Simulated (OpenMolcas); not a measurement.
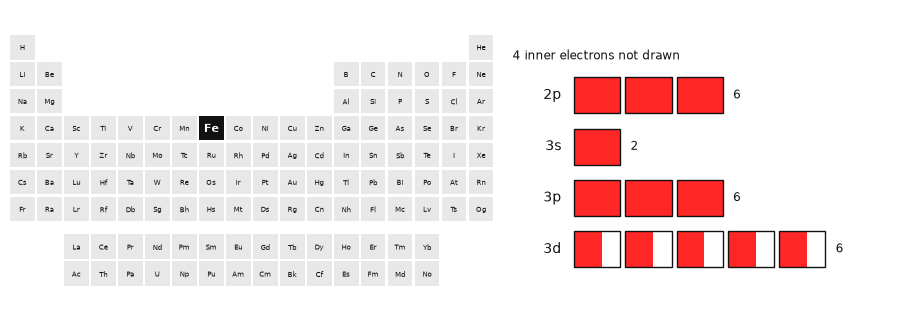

Figure 1. Left, the place of iron in the periodic table; right, the outer shells of the leading configuration of the lowest level: a box for each of the 2l + 1 orbitals, shaded by the share of the shell that is filled, with the electron count at the right.

## Fe²⁺: multiconfigurational calculation

- system: Fe²⁺, among 4 point charges of −2 e at 1.99 Å, square (D4h), whose field is part of the energies.
- method: state-averaged SS-CASPT2, IPEA shift 0.25, imaginary shift 0.1 hartree, closed shells 3s 3p correlated, active space 6 electrons in the shell 3d, basis ANO-RCC-VDZP, DKH2 scalar Hamiltonian, spin-orbit coupling by RASSI with atomic mean-field integrals (OpenMolcas)

Input file:
```
&GATEWAY
Coord
1

Fe 0.0 0.0 0.0
Basis=ANO-RCC-VDZP
Group=XYZ
NoMove
AngMom=0.0 0.0 0.0
AMFI
XField
2 Angstrom 0
1.990000 0.000000 0.000000 -2.000000
0.000000 1.990000 0.000000 -2.000000
&SEWARD
&RASSCF
FileOrb=start.orb
Symmetry=1
Spin=5
nActEl=6 0 0
Inactive=3 6
Ras2=5 0
CIRoot=5 5 1
SDav=5
CIMx=300
Iter=120 100
PrWF=0.3
OrbListing=Nothing
MaxOrb=0
>>> COPY $Project.JobIph JOB001
&RASSCF
FileOrb=start.orb
Symmetry=1
Spin=3
nActEl=6 0 0
Inactive=3 6
Ras2=5 0
CIRoot=45 45 1
SDav=45
CIMx=300
Iter=120 100
PrWF=0.3
OrbListing=Nothing
MaxOrb=0
>>> COPY $Project.JobIph JOB002
&RASSCF
FileOrb=start.orb
Symmetry=1
Spin=1
nActEl=6 0 0
Inactive=3 6
Ras2=5 0
CIRoot=50 50 1
SDav=50
CIMx=300
Iter=120 100
PrWF=0.3
OrbListing=Nothing
MaxOrb=0
>>> COPY $Project.JobIph JOB003
&RASSI
NrOfJobIphs=3 5 45 50
1 2 3 4 5
1 2 3 4 5 6 7 8 9 10 11 12 13 14 15 16 17 18 19 20 21 22 23 24 25 26 27
28 29 30 31 32 33 34 35 36 37 38 39 40 41 42 43 44 45
1 2 3 4 5 6 7 8 9 10 11 12 13 14 15 16 17 18 19 20 21 22 23 24 25 26 27
28 29 30 31 32 33 34 35 36 37 38 39 40 41 42 43 44 45 46 47 48 49 50
IphNames
JOB001
JOB002
JOB003
EJob
SpinOrbit
DIPRint=1.0
SOCoupling=1000.0
Subsets=2
Property=9
'ANGMOM' 1 'ANGMOM' 2 'ANGMOM' 3 'MLTPL  1' 1 'MLTPL  1' 2 'MLTPL  1' 3
'AMFI' 1 'AMFI' 2 'AMFI' 3
SOProperty=3
'ANGMOM' 1 'ANGMOM' 2 'ANGMOM' 3
>>> COPY JOB001 $Project.JobIph
&CASPT2
Multistate=5 1 2 3 4 5
NoMult
Frozen=2 3
IPEA=0.25
Imaginary=0.1
MaxIter=60
WThr=0.0 0.3 0.05
PrWF=0.5
NoMix
>>> COPY JOB002 $Project.JobIph
&CASPT2
Multistate=45 1 2 3 4 5 6 7 8 9 10 11 12 13 14 15 16 17 18 19 20 21 22
23 24 25 26 27 28 29 30 31 32 33 34 35 36 37 38 39 40 41 42 43 44 45
NoMult
Frozen=2 3
IPEA=0.25
Imaginary=0.1
MaxIter=60
WThr=0.0 0.3 0.05
PrWF=0.5
NoMix
>>> COPY JOB003 $Project.JobIph
&CASPT2
Multistate=50 1 2 3 4 5 6 7 8 9 10 11 12 13 14 15 16 17 18 19 20 21 22
23 24 25 26 27 28 29 30 31 32 33 34 35 36 37 38 39 40 41 42 43 44 45 46
47 48 49 50
NoMult
Frozen=2 3
IPEA=0.25
Imaginary=0.1
MaxIter=60
WThr=0.0 0.3 0.05
PrWF=0.5
NoMix
```

The file start.orb holds starting orbitals from an earlier step. A driver script formed the levels outside the program, from RASSI's spin-orbit matrix and the CASPT2 energies (for multi-state variants, the effective Hamiltonian), averaged over the components of each term or state. The log and the time are those of the CASPT2 step.

Run as:
```bash
OMP_NUM_THREADS=1 MOLCAS_MEM=1689 MOLCAS_PROJECT=a pymolcas a.inp > a.log  # once for each step of the input, in one work folder
```

The program's output (extracts):
```
--- CASPT2 ---
Orbital specifications:
      -----------------------

      Symmetry species                           1   2
                                                ag  au
      Frozen orbitals                            2   3
      Inactive orbitals                          1   3
      Active orbitals                            5   0
      Secondary orbitals                         7  13
      Deleted orbitals                           0   0
      Number of basis functions                 15  19
Type of calculation                        SS-CASPT2
      Fock operator                              state-specific
      IPEA shift                                 0.25
      Real shift                                 0.00
      Imaginary shift                            0.10
      The input orbitals will be transformed to quasi-canonical
Reference energy:       -1274.8547575479
      E2 (Non-variational):      -0.3581393370
      Shift correction:          -0.0002450485
      E2 (Variational):          -0.3583843856
      Total energy:           -1275.2131419334
      Residual norm:              0.0000001397
      Reference weight:           0.93074
      Contributions to the CASPT2 correlation energy
      Active & Virtual Only:         -0.1246348849
      One Inactive Excited:          -0.1604232870
      Two Inactive Excited:          -0.0730811652
Reference energy:       -1274.8228912038
      E2 (Non-variational):      -0.3451202147
      Shift correction:          -0.0004327337
      E2 (Variational):          -0.3455529484
      Total energy:           -1275.1684441522
      Residual norm:              0.0000001158
      Reference weight:           0.93648
      Contributions to the CASPT2 correlation energy
      Active & Virtual Only:         -0.1144028172
      One Inactive Excited:          -0.1581166068
      Two Inactive Excited:          -0.0726007908
::    CASPT2 Root  1     Total energy:  -1275.21314193
::    CASPT2 Root  2     Total energy:  -1275.16844415
::    CASPT2 Root  3     Total energy:  -1275.16844415
::    CASPT2 Root  4     Total energy:  -1275.11749698
::    CASPT2 Root  5     Total energy:  -1275.08626930
--- CASPT2 ---
Orbital specifications:
      -----------------------

      Symmetry species                           1   2
                                                ag  au
      Frozen orbitals                            2   3
      Inactive orbitals                          1   3
      Active orbitals                            5   0
      Secondary orbitals                         7  13
      Deleted orbitals                           0   0
      Number of basis functions                 15  19
Type of calculation                        SS-CASPT2
      Fock operator                              state-specific
      IPEA shift                                 0.25
      Real shift                                 0.00
      Imaginary shift                            0.10
      The input orbitals will be transformed to quasi-canonical
Reference energy:       -1274.7504586714
      E2 (Non-variational):      -0.3650920680
      Shift correction:          -0.0002520785
      E2 (Variational):          -0.3653441465
      Total energy:           -1275.1158028179
      Residual norm:              0.0000002400
      Reference weight:           0.93043
      Contributions to the CASPT2 correlation energy
      Active & Virtual Only:         -0.1273073134
      One Inactive Excited:          -0.1646761522
      Two Inactive Excited:          -0.0731086024
Reference energy:       -1274.7494106972
      E2 (Non-variational):      -0.3698117645
      Shift correction:          -0.0002769548
      E2 (Variational):          -0.3700887193
      Total energy:           -1275.1194994165
      Residual norm:              0.0000006922
      Reference weight:           0.92712
      Contributions to the CASPT2 correlation energy
      Active & Virtual Only:         -0.1302441703
      One Inactive Excited:          -0.1671474232
      Two Inactive Excited:          -0.0724201710
::    CASPT2 Root  1     Total energy:  -1275.11580282
::    CASPT2 Root  2     Total energy:  -1275.11949942
::    CASPT2 Root  3     Total energy:  -1275.11949942
::    CASPT2 Root  4     Total energy:  -1275.10536775
::    CASPT2 Root  5     Total energy:  -1275.09806050
::    CASPT2 Root  6     Total energy:  -1275.10241518
::    CASPT2 Root  7     Total energy:  -1275.10241517
::    CASPT2 Root  8     Total energy:  -1275.09116898
::    CASPT2 Root  9     Total energy:  -1275.09565045
::    CASPT2 Root 10     Total energy:  -1275.09180042
::    CASPT2 Root 11     Total energy:  -1275.08588846
::    CASPT2 Root 12     Total energy:  -1275.08588845
::    CASPT2 Root 13     Total energy:  -1275.08320837
::    CASPT2 Root 14     Total energy:  -1275.06929967
::    CASPT2 Root 15     Total energy:  -1275.06929967
::    CASPT2 Root 16     Total energy:  -1275.08119481
::    CASPT2 Root 17     Total energy:  -1275.07004778
::    CASPT2 Root 18     Total energy:  -1275.07004778
::    CASPT2 Root 19     Total energy:  -1275.05484441
::    CASPT2 Root 20     Total energy:  -1275.05108226
::    CASPT2 Root 21     Total energy:  -1275.05108226
::    CASPT2 Root 22     Total energy:  -1275.04004622
::    CASPT2 Root 23     Total energy:  -1275.04005922
::    CASPT2 Root 24     Total energy:  -1275.04005923
::    CASPT2 Root 25     Total energy:  -1275.02106972
::    CASPT2 Root 26     Total energy:  -1275.00704153
::    CASPT2 Root 27     Total energy:  -1275.00918843
::    CASPT2 Root 28     Total energy:  -1275.00918843
::    CASPT2 Root 29     Total energy:  -1275.00151104
::    CASPT2 Root 30     Total energy:  -1274.99481132
--- CASPT2 ---
Orbital specifications:
      -----------------------

      Symmetry species                           1   2
                                                ag  au
      Frozen orbitals                            2   3
      Inactive orbitals                          1   3
      Active orbitals                            5   0
      Secondary orbitals                         7  13
      Deleted orbitals                           0   0
      Number of basis functions                 15  19
Type of calculation                        SS-CASPT2
      Fock operator                              state-specific
      IPEA shift                                 0.25
      Real shift                                 0.00
      Imaginary shift                            0.10
      The input orbitals will be transformed to quasi-canonical
Reference energy:       -1274.7043953282
      E2 (Non-variational):      -0.3692861103
      Shift correction:          -0.0003005442
      E2 (Variational):          -0.3695866545
      Total energy:           -1275.0739819827
      Residual norm:              0.0000001774
      Reference weight:           0.92689
      Contributions to the CASPT2 correlation energy
      Active & Virtual Only:         -0.1281988769
      One Inactive Excited:          -0.1736752317
      Two Inactive Excited:          -0.0674120016
Reference energy:       -1274.7038265711
      E2 (Non-variational):      -0.3696392511
      Shift correction:          -0.0002968855
      E2 (Variational):          -0.3699361366
      Total energy:           -1275.0737627078
      Residual norm:              0.0000001765
      Reference weight:           0.92696
      Contributions to the CASPT2 correlation energy
      Active & Virtual Only:         -0.1279883600
      One Inactive Excited:          -0.1747327056
      Two Inactive Excited:          -0.0669181854
::    CASPT2 Root  1     Total energy:  -1275.07398198
::    CASPT2 Root  2     Total energy:  -1275.07376271
::    CASPT2 Root  3     Total energy:  -1275.06235924
::    CASPT2 Root  4     Total energy:  -1275.06235923
::    CASPT2 Root  5     Total energy:  -1275.06576524
::    CASPT2 Root  6     Total energy:  -1275.05309067
::    CASPT2 Root  7     Total energy:  -1275.04427411
::    CASPT2 Root  8     Total energy:  -1275.04427411
::    CASPT2 Root  9     Total energy:  -1275.04398208
::    CASPT2 Root 10     Total energy:  -1275.04371083
::    CASPT2 Root 11     Total energy:  -1275.04473923
::    CASPT2 Root 12     Total energy:  -1275.04473923
::    CASPT2 Root 13     Total energy:  -1275.02183448
::    CASPT2 Root 14     Total energy:  -1275.02183448
::    CASPT2 Root 15     Total energy:  -1275.04541621
::    CASPT2 Root 16     Total energy:  -1275.02413980
::    CASPT2 Root 17     Total energy:  -1275.02891208
::    CASPT2 Root 18     Total energy:  -1275.02188343
::    CASPT2 Root 19     Total energy:  -1275.01581384
::    CASPT2 Root 20     Total energy:  -1275.00204360
::    CASPT2 Root 21     Total energy:  -1275.00190942
::    CASPT2 Root 22     Total energy:  -1274.99124078
::    CASPT2 Root 23     Total energy:  -1274.99059120
::    CASPT2 Root 24     Total energy:  -1274.99059120
::    CASPT2 Root 25     Total energy:  -1274.98894509
::    CASPT2 Root 26     Total energy:  -1274.98894509
::    CASPT2 Root 27     Total energy:  -1274.96525639
::    CASPT2 Root 28     Total energy:  -1274.98229704
::    CASPT2 Root 29     Total energy:  -1274.98229704
::    CASPT2 Root 30     Total energy:  -1274.95432229
```

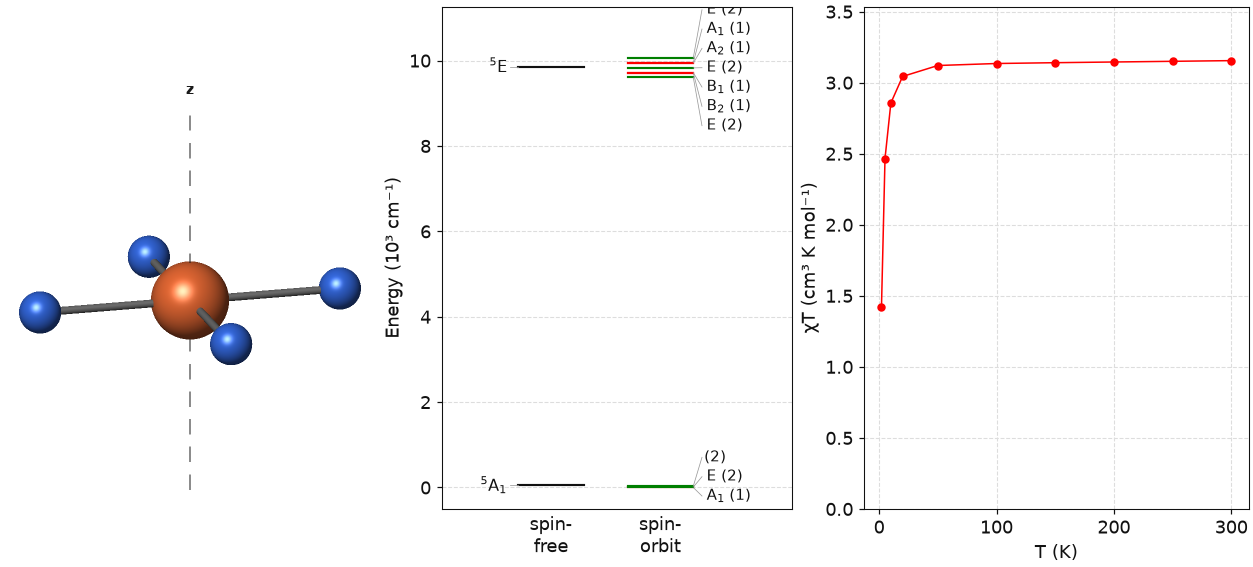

Figure 2. Fe²⁺ (3d⁶) among 4 point charges of −2 e at 1.99 Å, arranged as: square (D4h), with its levels and susceptibility. Labels give the representation in O, Td, D4 or D3 as the site allows (double group for half-integer spin) where it could be assigned and, in brackets, the degeneracy; spin-free states, where drawn, share the zero of the spin-orbit levels. Powder susceptibility by Van Vleck's formula. The ground level is A₁, non-degenerate, 100 % from states of spin multiplicity 5. The next level lies at 6.1 cm⁻¹ (E). The lowest spin-free state is ⁵A₁, from the free-ion D term; of the same spin there follows at 9,810 cm⁻¹ (⁵E) above it. χT is 1.42 cm³ K mol⁻¹ at 2 K and 3.15 at 300 K, an effective moment of 5.02 μB.

Summary:

- outcome: converged
- energy of the lowest spin-free term: −1275.21314 hartree
- energy of the lowest spin-orbit level: −1275.21336 hartree
- CASPT2 correlation energy: −0.3584 hartree
- largest spread among components of a term: 0.0 cm⁻¹
- lowest reference weight: 0.916
- hardware: 1 thread of Arm Neoverse V2, 24 GiB of memory available, shared host
- wall time: 5.5 s

Remarks:

Limits: point charges lack covalency, field too small at true ligand charges; small active space favours high spin, ground spin may be wrong.
